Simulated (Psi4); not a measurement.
# CH3N (SMILES C=N): a chain of runs, part 2 of 2

Psi4 1.11.

## 3. The harmonic vibrations at TPSS/6-31G (density fitting) (run 2)

Input file ch3n.py:

```python
import psi4

psi4.set_memory('1600 MB')
psi4.set_num_threads(1)
psi4.core.set_output_file('psi4.out', False)

geom = psi4.geometry("""
0 1
C
N 1 1.291206
H 1 1.099761 2 126.09783
H 1 1.091198 3 115.84407 2 -179.99649
H 2 1.038912 1 112.74049 4 179.9975
symmetry c1
""")

options = {'basis': '6-31G', 'reference': 'rks', 't': 600.0, 'rotational_symmetry_number': 1}
psi4.set_options(options)

energy_value, wavefunction = psi4.frequencies('TPSS', return_wfn=True)
print(f'total energy {energy_value:.8f} hartree = {energy_value * 27.211386:.5f} eV')
print('wavenumbers / cm^-1:', wavefunction.frequencies().np.round(1))
for k in ('ZPVE', 'ENTHALPY', 'GIBBS FREE ENERGY'):
    print(f'{k}: {psi4.variable(k):.8f} Eh')
```

On the command line:

```sh
python ch3n.py
```

psi4.out (excerpt; [...] marks lines left out):

```text
[...]
  Running in c1 symmetry.
[...]
  Nuclear repulsion =   32.447046615230306
[...]
  Multiplicity = 1
[...]
  Nalpha       = 8
  Nbeta        = 8
[...]
    Number of basis functions: 24
[...]
   @DF-RKS iter   1:   -94.42946743146801   -2.34638e-01   2.48250e-02 ADIIS/DIIS
[...]
   @DF-RKS iter  10:   -94.61017318339587   -5.82645e-13   5.82674e-09 DIIS
[...]
  @DF-RKS Final Energy:   -94.61017318339587
   => Energetics <=
    Nuclear Repulsion Energy =             32.4550036213077817
    One-Electron Energy =                -191.0196316874057061
    Two-Electron Energy =                  77.3587158793520615
    DFT Exchange-Correlation Energy =     -13.4042609966500148
    Empirical Dispersion Energy =           0.0000000000000000
    VV10 Nonlocal Energy =                  0.0000000000000000
    Total Energy =                        -94.6101731833958723
[...]
  -Total Gradient:
     Atom            X                  Y                   Z
    ------   -----------------  -----------------  -----------------
       1       -0.000005066015    -0.000204588306    -0.000153337881
       2        0.000000225412     0.000150408668     0.000080491863
       3        0.000001399182     0.000104805091    -0.000003654607
       4        0.000002346589     0.000421099401     0.000490101567
       5        0.000001096392    -0.000463982163    -0.000425122129
[...]
  ==> Harmonic Vibrational Analysis <==
[...]
  Freq [cm^-1]                1066.7679           1089.6873           1168.6607
[...]
  IR activ [km/mol]            50.1690             20.5616             60.7950
[...]
  Freq [cm^-1]                1352.2140           1506.0634           1668.4348
[...]
  IR activ [km/mol]            48.6409              3.2285             12.3043
[...]
  Freq [cm^-1]                3003.0096           3144.1681           3272.4143
[...]
  IR activ [km/mol]            64.3097             39.5516             31.0743
[...]
  Total E_0, Enthalpy at 0 [K]                                                          -94.57082766 [Eh]
[...]
  Total H, Enthalpy at  600.00 [K]                                                      -94.56147622 [Eh]
[...]
  Total G, Gibbs energy at  600.00 [K]                                                  -94.62085662 [Eh]
[...]
```

The script printed:

```text
total energy -94.61017485 hartree = -2574.47399 eV
wavenumbers / cm^-1: [1066.8 1089.7 1168.7 1352.2 1506.1 1668.4 3003.  3144.2 3272.4]
ZPVE: 0.03934719 Eh
ENTHALPY: -94.56147622 Eh
GIBBS FREE ENERGY: -94.62085662 Eh
```

It took 1.8 min on 1 thread of Intel Xeon Platinum 8488C (Sapphire Rapids), shared host; peak memory 0.4 GiB.

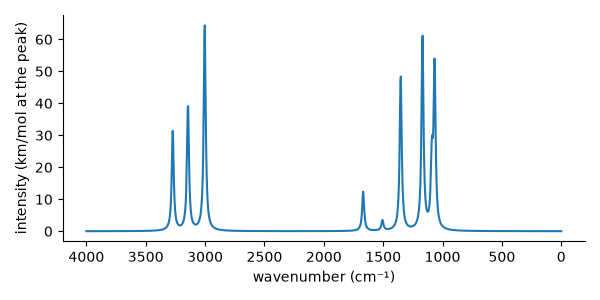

Harmonic infrared spectrum, unscaled, lines broadened by 10 cm⁻¹.

## 4. The energy at MP2-F12/cc-pVDZ-F12 (density fitting, density fitting for correlation) (run 3)

Input file calc.in:

```
memory 1600 mb

molecule {
  0 1
  C     -0.12107664    -0.82030176     0.01085270
  N      1.18199723     1.16437554    -0.55197955
  H     -2.10048539    -0.84660486     0.64359536
  H      0.79729435    -2.65996904    -0.14513475
  H      0.15806992     2.82716634    -0.34928564
  units bohr
}

set globals {
  reference   rhf
  freeze_core true
}

energy('mp2-f12/cc-pVDZ-F12')
```

On the command line:

```sh
psi4 calc.in calc.out -n 1
```

calc.out (excerpt; [...] marks lines left out):

```text
[...]
  Running in c1 symmetry.
[...]
  Nuclear repulsion =   32.447045924660152
[...]
  Multiplicity = 1
[...]
  Nalpha       = 8
  Nbeta        = 8
[...]
    Number of basis functions: 87
[...]
   @DF-RHF iter   1:   -93.99228712329391   -7.48557e-01   4.27786e-03 ADIIS/DIIS
[...]
   @DF-RHF iter  11:   -94.06278375509113   -1.91562e-11   7.05801e-09 DIIS
[...]
    Orbital Energies [Eh]
    ---------------------
    Doubly Occupied:
       1A    -15.572204     2A    -11.292312     3A     -1.198015
       4A     -0.846605     5A     -0.680141     6A     -0.603836
       7A     -0.443619     8A     -0.431824
[...]
  @DF-RHF Final Energy:   -94.06278375509113
   => Energetics <=
    Nuclear Repulsion Energy =             32.4470459246601521
    One-Electron Energy =                -190.8825517053724070
    Two-Electron Energy =                  64.3727220256211154
    Total Energy =                        -94.0627837550911323
[...]
 Multipole Moments:
 ------------------------------------------------------------------------------------
     Multipole            Electronic (a.u.)      Nuclear  (a.u.)        Total (a.u.)
 ------------------------------------------------------------------------------------
 L = 1.  Multiply by 2.5417464519 to convert [e a0] to [Debye]
 Dipole X            :          0.4643092           -1.2841321           -0.8198229
 Dipole Y            :          0.4070632           -0.6347043           -0.2276411
 Dipole Z            :         -0.1781979            0.4563779            0.2781800
 Magnitude           :                                                    0.8951615
[...]
```

Run time: 15 s. Hardware: 1 thread of Intel Xeon Platinum 8488C (Sapphire Rapids), shared host; peak memory 1.5 GiB.

## 5. What came out

The summary covers parts 1 to 2.

| quantity | value |
| --- | --- |
| run 1, TPSS/6-31G: total energy at the end | -94.61017 Eh |
| run 1, TPSS/6-31G: dipole moment | 2.12 D |
| run 1, TPSS/6-31G: HOMO energy | -5.85 eV |
| run 1, TPSS/6-31G: LUMO energy | -1.29 eV |
| run 1, TPSS/6-31G: HOMO–LUMO gap | 4.55 eV |
| run 2, TPSS/6-31G: lowest harmonic wavenumber | 1067 cm⁻¹ |
| run 2, TPSS/6-31G: highest harmonic wavenumber | 3272 cm⁻¹ |
| run 2, TPSS/6-31G: zero-point energy | 103.3 kJ/mol |
| run 2, TPSS/6-31G: ideal-gas entropy at 600 K (symmetry number 1 as used) | 62.1 cal/(mol K) |
| run 3, MP2-F12/cc-pVDZ-F12: total energy | -94.48172 Eh |
| run 3, MP2-F12/cc-pVDZ-F12: HOMO energy (Hartree–Fock orbitals) | -11.75 eV |
| run 3, MP2-F12/cc-pVDZ-F12: LUMO energy (Hartree–Fock orbitals) | 1.83 eV |
| run 3, MP2-F12/cc-pVDZ-F12: HOMO–LUMO gap (Hartree–Fock orbitals) | 13.58 eV |
| run 3, MP2-F12/cc-pVDZ-F12: correlation energy (2 core orbitals frozen) | -414.1 mEh |

The optimisation (run 1, TPSS/6-31G) took 8 steps and changed the energy by -2.188 eV. All 9 modes (run 2, TPSS/6-31G) are real, so the shape is a minimum at this level. At TPSS/6-31G: The measured dipole moment is 2.00 D (NIST CCCBDB); the computed value is 0.12 D (6 %) too high.
